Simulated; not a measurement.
# I_N (0) in a 54-atom cell of GaN (F-43m), part 2 of 2

One charge state (0) of a substitutional impurity in GaN (F-43m), run in a cell of 54 host atoms with 1 N taken out and 1 I put in.

Plane-wave PAW DFT, r2SCAN; relaxation and single points of a defect supercell.

So far: Starting point; Geometry, r2SCAN.

## Step 2: Geometry, r2SCAN (continued)

Level of this step: plane-wave PAW DFT, r2SCAN; relaxation of all atoms of a defect supercell; PAW set soft_1.

Relaxation path:

```
step  energy less that of the first step (eV)  largest force component (eV/Å)
   1                                   0.0000                         13.3573
   2                                 -10.6532                          6.2676
   3                                 -15.7937                          2.4410
   4                                 -17.2447                          0.7886
   5                                 -17.3591                          0.3696
   6                                 -17.4163                          0.3726
   7                                 -17.1098                          1.0618
   8                                 -17.5033                          0.3966
   9                                 -17.4935                          0.4154
  10                                 -17.5419                          0.2606
  11                                 -17.5532                          0.0653
  12                                 -17.5549                          0.0201
  13                                 -17.5551                          0.0099
```

Relaxation steps 7, 9 were tried and not accepted.

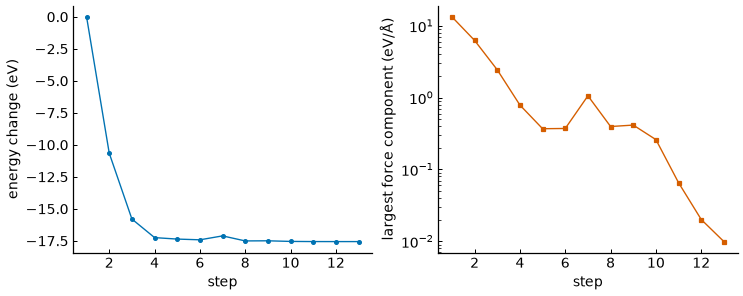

Energy and largest force along the relaxation.

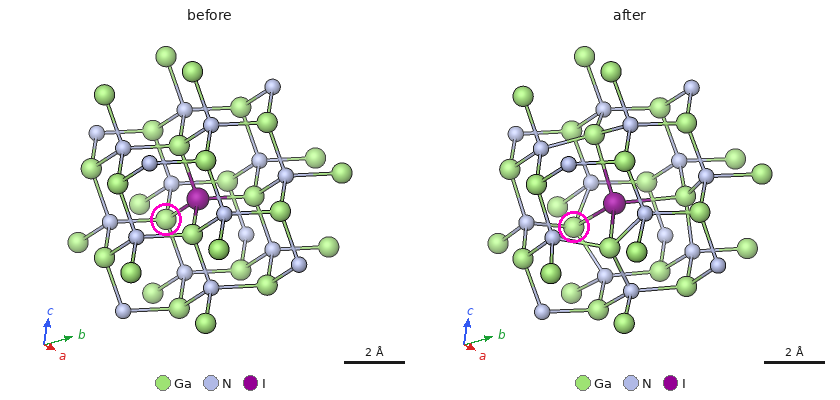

Before and after: the atoms that start within 5 Å of the centre. Ga27, which moves most, is ringed if it is among them.

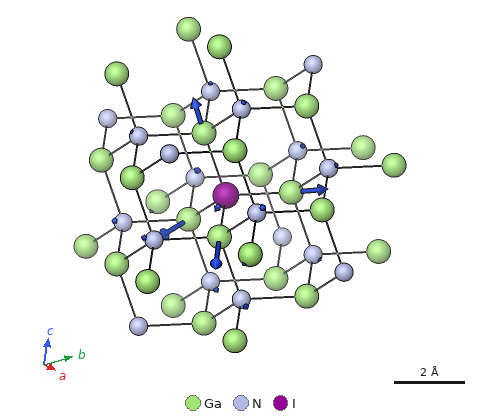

Displacements in the relaxation from the typed sites near the centre, exaggerated, the mean shift taken out; the longest in the cell stands for 0.69 Å.

The atoms that moved most (Å, from the sites as typed, ahead of the random displacement, the mean shift of all atoms taken out):

| atom | dx | dy | dz | length |
| --- | --- | --- | --- | --- |
| Ga27 | -0.382 | -0.407 | -0.407 | 0.690 |
| Ga45 | -0.381 | 0.407 | 0.406 | 0.690 |
| Ga29 | 0.268 | 0.246 | -0.247 | 0.440 |
| Ga33 | 0.267 | -0.247 | 0.246 | 0.439 |
| I28 | -0.136 | -0.001 | -0.001 | 0.136 |
| N46 | 0.077 | 0.047 | 0.047 | 0.102 |
| N10 | 0.077 | -0.047 | -0.047 | 0.102 |
| N40 | -0.032 | 0.045 | -0.071 | 0.090 |

The largest force component ends at 0.0099 eV/Å, within the tolerance of 0.02 eV/Å. The energy fell by 17.56 eV, counted from the randomly displaced start.

Neighbours of I28 at the end:

```
atom  distance (Å)
Ga29         2.469
Ga33         2.469
Ga27         2.561
Ga45         2.563
 N22         3.141
 N26         3.142
 N40         3.142
 N44         3.143
```

## Step 3: Single point

This run also reports how far each state near the gap is spread, and the spin density at the nuclei.

Contents of q0_M2.point/input.yaml:

```yaml
crystal:
  checkpoint: "../q0_M2.relax.run"
  host: checkpoint
basis:
  ecutwfc: 500
  xc_grid: 2
hamiltonian:
  xc: r2scan
  pseudopotentials: { kind: paw, paw: { folder: soft_1 } }
kpoints:
  mp_grid: { grid: [2, 2, 2], shift: [0.5, 0.5, 0.5] }
magnetization:
  spin_polarized: true
  initial_magnetization: 2
  spin_locking: { lock_magnetization: hard }
scf:
  occupations: { method: fixed }
  max_iter: 80
output:
  forces: true
  eigenvalues: true
  charged_corrections:
    epsilon: 6.0
    static_epsilon: 10.56
    defect_position: [0.416667, 0.416667, 0.416667]
  eigenstates: { localisation: true }
  populations: true
  efg: {}
  band_densities: [{ bands: [v1, v1] }, { bands: [c1, c1] }]
  write_density: true
  write_potential: true
  volumetric_format: npy
  elf: true
checkpoint:
  read: "../q0_M2.relax.run"
  write: "../q0_M2.point.run"
  compress: false
  write_wavefunctions: false
  write_every: 100000
```

Run with:

```console
> dft run input.yaml --threads 4 --pin off --max-ram 15073MiB --backend cpu --events-out ev --progress --plain --runs-dir out
```

Numbers of over 12 decimals in the logs are rounded to 6 here.

Output:

```text
[...]
crystal.checkpoint: the structure is that of <dir>, a `relax` run, at its step 13: its result, under r2scan at a charge of 0 e; 54 atoms read, 0 with a starting moment; crystal.structure_sha256 for this input is
I: output.efg is read without spin–orbit coupling, which moves field gradients at and beside such atoms by some per cent and up to a factor of two; PAW files take it under magnetization.noncollinear and magnetization.spin_orbit
[...]
Crystal: 54 atoms, lattice volume = 614.353 Å³
Basis set: ecut = 500 eV, 15593 PW (Γ), exchange–correlation on 144×144×144 points (8 copies of the dense FFT grid, shifted against one another)
Bands: 304, of which v1, the nominal top of the filled ones, is band 249 counted from 1 (248 counted from 0)
Symmetry: 1 space group operations
[...]
k-points: 4 of 8 (time reversal used)
[...]
Stability of the state it starts from, as read at its close in the collinear treatment: not read, because the mixer in use, unlike msr1, does not test its closes by its own steps (another_mixer); its run was given moments
Starting moments: Σ|m| = 2 μB on 54 of 54 sites; this step starts from the density that it was given
[...]
SCF iter   1: F=—  HF=-119895.845898 eV  |F-HF|=—  |Δ(HF+E_count)|=         —  Δρ=5.82e-7 (↑5.74e-7 ↓5.82e-7)  dr2=7.79e-9  dr2_τ=3.10e-11  dr2_m=1.56e-11  M=2.000 μB ∫|m|=2.164 μB  β_m=1.20  ethr=4.96e-12  ⟨swp⟩=3.5  Hψ=6008  notcnv=0
[...]
SCF iter   2: F=-119895.845898 eV  HF=-119895.845898 eV  |F-HF|=4.83e-9  |Δ(HF+E_count)|=   4.70e-9  Δρ=4.36e-7 (↑4.32e-7 ↓4.36e-7)  dr2=4.51e-9  dr2_τ=1.79e-11  dr2_m=1.15e-12  M=2.000 μB ∫|m|=2.164 μB  ethr=1.56e-12  ⟨swp⟩=6.5  Hψ=12046  notcnv=0
SCF 1 converged in 2 iterations: F = -119895.845898 eV  dr2 = 4.51e-9
[...]
this state was not tested for a lower state beside it, because the mixer in use, unlike msr1, does not test its closes by its own steps (another_mixer; see scf.mixing.algorithm and scf.lower_state_search)
SCF converged after 2 iterations
Magnetization: 2.0000 μB (250.0000 up, 248.0000 down)
Absolute magnetization: 2.1757 μB (∫|ρ↑−ρ↓|, with the PAW one-centre terms)
[...]
Per-site moments (μB) at R_I (Å): [(0.00164737, 0.797590), (0.043516, 0.795876), (0.00740893, 0.795464), [... 51 left out ...]
Free energy (F): -119895.845898 eV
[...]
Internal energy: -119895.845898 eV  (E = F + TS)
E sigma→0 (E₀):  -119895.845898 eV
Fermi energy:    12.870537 (↑ 12.995773, ↓ 10.021444) eV
[...]
--- Forces (eV/Å), atoms counted from 1 ---
  atom   1  Ga     0.00188066     0.00063846    -0.00149786
  atom   2  N      0.00053292     0.00259568     0.00222049
  [... 13 atoms left out ...]
  atom  16  N      0.00039321    -0.00157354     0.00008490
  [... 5 atoms left out ...]
  atom  22  N     -0.00341705     0.00487648    -0.00078353
  [... 1 atom left out ...]
  atom  24  N     -0.00071763     0.00279303     0.00127073
  [... 1 atom left out ...]
  atom  26  N     -0.00236278     0.00054382     0.00357967
  atom  27  Ga    -0.00058999    -0.00443856    -0.00204909
  atom  28  I     -0.00083697     0.00289889     0.00990829
  atom  29  Ga    -0.00073675     0.00037128     0.00518671
  [... 2 atoms left out ...]
  atom  32  N     -0.00102342     0.00012911     0.00104826
  atom  33  Ga     0.00033203     0.00717361     0.00343342
  [... 11 atoms left out ...]
  atom  45  Ga     0.00421855    -0.00465991    -0.00175846
  [... 9 atoms left out ...]
  max |Σ_I F_I| component: 1.47e-3 eV/Å
--- PAW observables at the nuclei: V_zz in 10²¹ V/m², potentials from the cell's mean, atoms counted from 1 ---
  [... 30 lines on atoms farther from the defect left out ...]
  atom  16  N  V_zz =    +1.831168   η = 0.8510   by run symmetry: allowed
            electrostatic potential = -518.497035 V   contact ρ = 1412.431055 e/Å³   contact ρ_s (e/Å³): all electrons +0.161888, valence +0.161333
  [... 10 lines on atoms farther from the defect left out ...]
  atom  22  N  V_zz =    -2.040527   η = 0.5846   by run symmetry: allowed
[...]
atom  24  N  V_zz =    +1.828176   η = 0.8326   by run symmetry: allowed
[...]
atom  26  N  V_zz =    -2.040170   η = 0.5850   by run symmetry: allowed
[...]
atom  27  Ga V_zz =    +6.499495   η = 0.2254   by run symmetry: allowed
[...]
atom  28  I  V_zz =    -8.945223   η = 0.5082   by run symmetry: allowed
[...]
atom  29  Ga V_zz =   +15.875894   η = 0.0787   by run symmetry: allowed
[...]
atom  32  N  V_zz =    +1.825028   η = 0.8310   by run symmetry: allowed
[...]
atom  33  Ga V_zz =   +15.870441   η = 0.0779   by run symmetry: allowed
[...]
atom  45  Ga V_zz =    +6.551283   η = 0.2181   by run symmetry: allowed
[...]
--- Band table (eV; the first three rows and the last of 8) ---
[...]
[... further k-points left out ...]
--- Löwdin populations: 54 sites ---
  site symbol       q [e]    m [muB]
     0     Ga     12.1691     0.0075
     1      N      5.8094     0.0562
  [... 13 atoms left out ...]
    15      N      5.8104     0.0077
  [... 5 atoms left out ...]
    21      N      5.8254     0.0859
  [... 1 atom left out ...]
    23      N      5.8152     0.0113
  [... 1 atom left out ...]
    25      N      5.8253     0.0859
    26     Ga     12.4503     0.2585
    27      I     16.3642    -0.0002
    28     Ga     12.3251     0.0087
  [... 2 atoms left out ...]
    31      N      5.8152     0.0113
    32     Ga     12.3251     0.0087
  [... 11 atoms left out ...]
    44     Ga     12.4496     0.2579
  [... 9 atoms left out ...]
  spilling = 0.001887 (of n_electrons = 498.000000)
--- Band densities, each state counted as filled ---
  window                                       electrons  max residual (eV)  cut levels
  bands: [v1, v1]                    1.000000 + 1.000000             2.2e-5           0
  bands: [c1, c1]                    1.000000 + 1.000000             2.6e-5           0
```

The job ended after 1.9 min (4 threads of Arm Neoverse V2, shared host; peak memory 4.9 GiB; 6.9 min of CPU time).

From eigenstates.tsv, first k-point; energies on the run's zero. The participation number counts the atoms that a state is spread over, of 54; bands count from 0.

| spin | band | energy (eV) | occupation | participation | largest share on | share |
| --- | --- | --- | --- | --- | --- | --- |
| down | 242 | 9.352 | 1.00 | 28.1 | N26 | 0.08 |
| down | 243 | 9.449 | 1.00 | 12.8 | N46 | 0.19 |
| down | 244 | 9.557 | 1.00 | 34.1 | I28 | 0.05 |
| down | 245 | 9.590 | 1.00 | 29.0 | I28 | 0.07 |
| down | 246 | 10.002 | 1.00 | 34.8 | I28 | 0.05 |
| down | 247 | 10.021 | 1.00 | 29.4 | I28 | 0.07 |
| down | 248 | 12.745 | 0.00 | 49.9 | Ga45 | 0.03 |
| down | 249 | 13.821 | 0.00 | 24.7 | Ga27 | 0.12 |
| down | 250 | 14.075 | 0.00 | 32.7 | Ga45 | 0.09 |
| down | 251 | 14.315 | 0.00 | 28.9 | Ga29 | 0.09 |
| down | 252 | 14.438 | 0.00 | 47.2 | Ga33 | 0.04 |
| up | 244 | 9.508 | 1.00 | 34.0 | I28 | 0.06 |
| up | 245 | 9.543 | 1.00 | 28.0 | I28 | 0.08 |
| up | 246 | 9.948 | 1.00 | 34.5 | I28 | 0.05 |
| up | 247 | 9.965 | 1.00 | 29.8 | I28 | 0.07 |
| up | 248 | 12.162 | 1.00 | 29.1 | Ga45 | 0.09 |
| up | 249 | 12.717 | 1.00 | 18.7 | Ga27 | 0.13 |
| up | 250 | 13.491 | 0.00 | 45.5 | Ga45 | 0.05 |
| up | 251 | 14.262 | 0.00 | 28.5 | Ga29 | 0.09 |
| up | 252 | 14.329 | 0.00 | 44.1 | Ga33 | 0.06 |
| up | 253 | 14.765 | 0.00 | 43.3 | I28 | 0.04 |
| up | 254 | 14.892 | 0.00 | 45.9 | I28 | 0.05 |

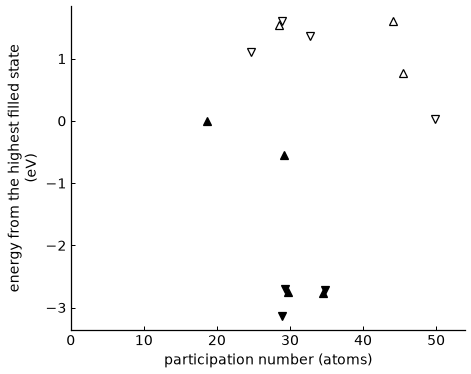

States next to the filling edge at the first k-point: energy against spread. Filled marks are occupied, open marks empty; triangles up and down are the spins.

Under r2SCAN at the first k-point of a 2×2×2 shifted mesh, the highest filled state is spin up, spread over 19 of 54 atoms, and the lowest empty one, 0.03 eV above it, is spin down, spread over 50 of 54 atoms.

Löwdin populations of the atoms near the centre, and their excess over far atoms of the same element, which can also hold differences between inequivalent host sites (the log counts sites from 0):

```csv
atom,distance from the centre (Å),electrons,excess
I28,0.14,16.364,-
Ga33,2.38,12.325,0.143
Ga29,2.39,12.325,0.143
Ga27,2.64,12.450,0.268
Ga45,2.64,12.450,0.267
N32,3.22,5.815,0.006
N24,3.22,5.815,0.006
N26,3.23,5.825,0.016
```

The largest moments in the atoms' spheres: N4 0.08, N8 0.08, N26 0.07, N22 0.07, N44 0.07, N40 0.07 μB.

Contact couplings A = (2/3) μ0 ge μB gN μN ρs / (2S h), for each element's most abundant magnetic isotope:

```
atom  isotope  distance from the centre (Å)  contact spin density (e/Å³)  A (MHz)
Ga27     69Ga                          2.64                         7.22    575.6
Ga45     69Ga                          2.64                         7.15    569.9
Ga19     69Ga                          4.90                        0.424     33.8
  N4      14N                          5.46                         1.32     31.5
  N8      14N                          5.47                         1.32     31.5
Ga49     69Ga                          3.74                        0.392     31.3
Ga41     69Ga                          3.75                        0.392     31.3
Ga23     69Ga                          3.74                        0.386     30.8
Ga31     69Ga                          3.74                        0.386     30.8
Ga43     69Ga                          3.74                        0.380     30.3
```

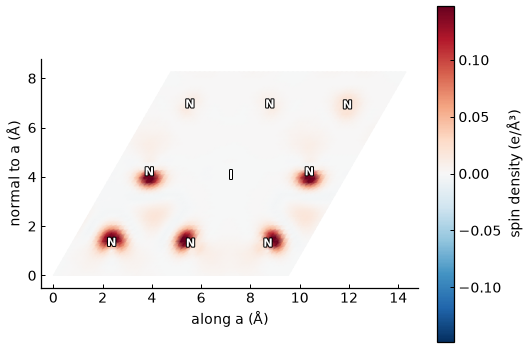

Spin density in the ac plane at fractional y = 0.417, through the centre, with atoms of N and I within 0.45 Å of it.

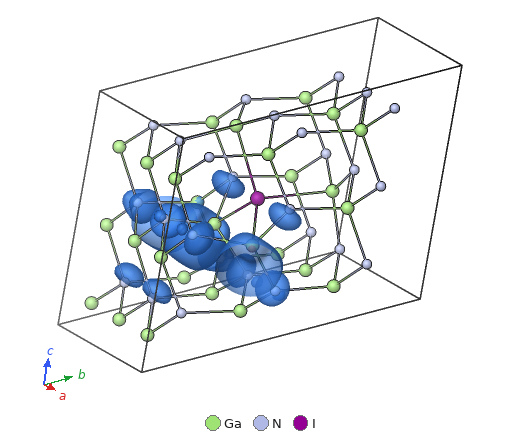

Surfaces of spin density = ±0.033 e/Å³, which hold about 50 % of the integral of its size. The two colours are the two signs.

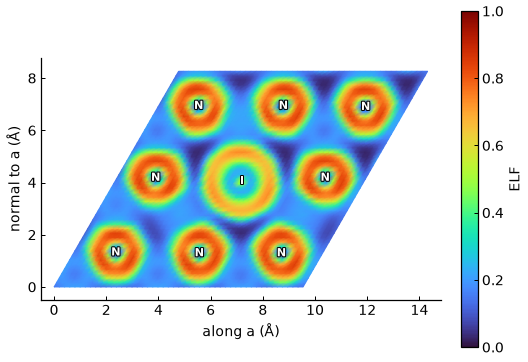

ELF in the ac plane at fractional y = 0.417, through the centre, with atoms of N and I within 0.45 Å of it. It is the smooth field of the valence electrons, not physical close to the nuclei.

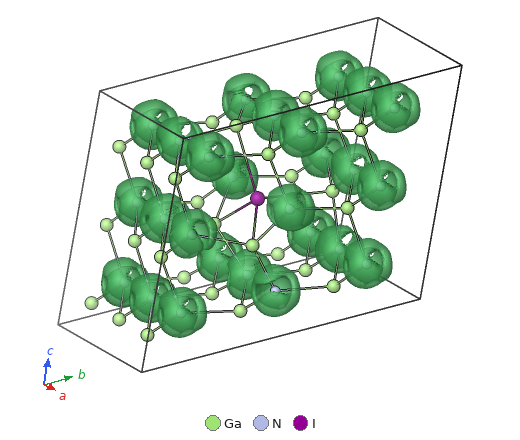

Surface of ELF = 0.78.

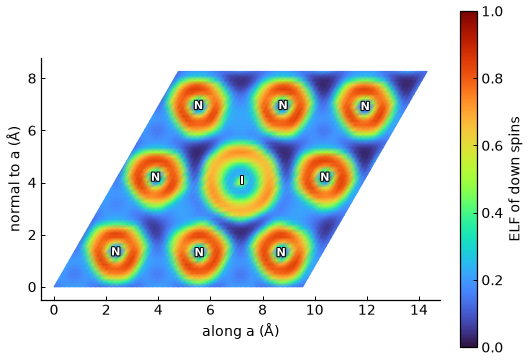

ELF of down spins in the ac plane at fractional y = 0.417, through the centre, with atoms of N and I within 0.45 Å of it. It is the smooth field of the valence electrons, not physical close to the nuclei.

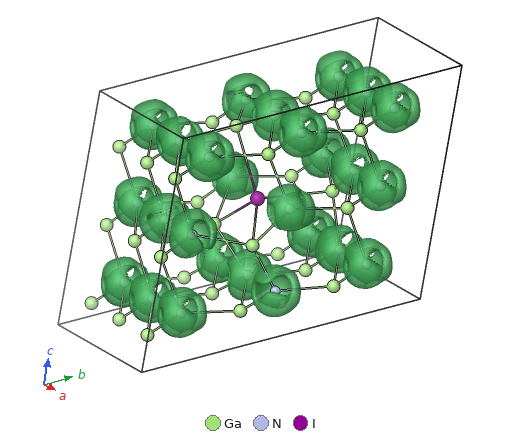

Surface of ELF of down spins = 0.78.

From the caveats of place-levels on the r2SCAN run of this state at a 2×2×2 shifted mesh, each cut to its opening words:

- charge 0 (2 μB): flagged: stability check not made

## Step 4: Summary of results

| Quantity | Value |
| --- | --- |
| charge | 0 |
| total moment | 2.00 μB, locked in the input |
| energy over the lowest state of this charge, uncorrected | 0.24 eV |
| energy gained in the first finished relaxation of this state as set up | 17.56 eV, from the randomly displaced start |
| largest displacement from the ideal sites | 0.69 Å |
| neighbours of I28 | Ga 2.47, Ga 2.47, Ga 2.56, Ga 2.56, N 3.14, N 3.14, N 3.14, N 3.14 Å |
| move of I28 off its site | 0.14 Å |
| highest filled state at the first k-point | spin up, spread over 19 of 54 atoms |
| lowest empty state at the first k-point | 0.03 eV above it, spin down, spread over 50 of 54 atoms |

In words: At charge 0 the cell relaxes by 17.56 eV from its start (a figure that depends in part on that start) in its first finished relaxation; after the last one (r2SCAN) atoms stand up to 0.69 Å from the ideal sites; at the first k-point the highest filled state is spread over 19 of 54 atoms and the lowest empty one lies 0.03 eV above it. place-levels (r2SCAN) holds charge 0 at 0 μB (lowest) and 2 μB (0.24 eV over the lowest), and puts (+1/0) at 2.56 eV (with band filling) (no change of the lowest state) and (0/−1) at 2.54 eV (with band filling) (no change of the lowest state) above the valence top, with a gap of 2.17 eV. Another run of this charge, with another spin or start, lies 0.24 eV lower under r2SCAN at a 2×2×2 shifted mesh, so this is not the ground state. The energy fell by 17.555 eV from the randomly displaced start; against the sites as typed, Ga27 ends farthest off, by 0.69 Å, once the mean shift is taken out. Under r2SCAN the spin or a carrier reads as spread out; as far as it is, those hyperfine couplings shrink as the cell grows and aren't those of a centre alone. Keep in mind: r2SCAN makes the gap too small and tends to spread out bound carriers; spin–orbit coupling, which can matter with heavy atoms, is left out.

[Logs are printed without paths, hosts, clocks, repeated set-up lines and the standing remarks that a program may print on its own settings, such as how far it seeks lower states.]

[Hosts, paths, dates, database ids (printed as entryN), source tags and the programs' standing remarks are cut or masked in the printed files.]

[A defect's name tells the site on which it was built; relaxed atoms can leave that site.]

[For some hosts the program warned that the k-mesh of the response run may be too coarse for force constants and the static dielectric constant; such warnings are not shown here.]
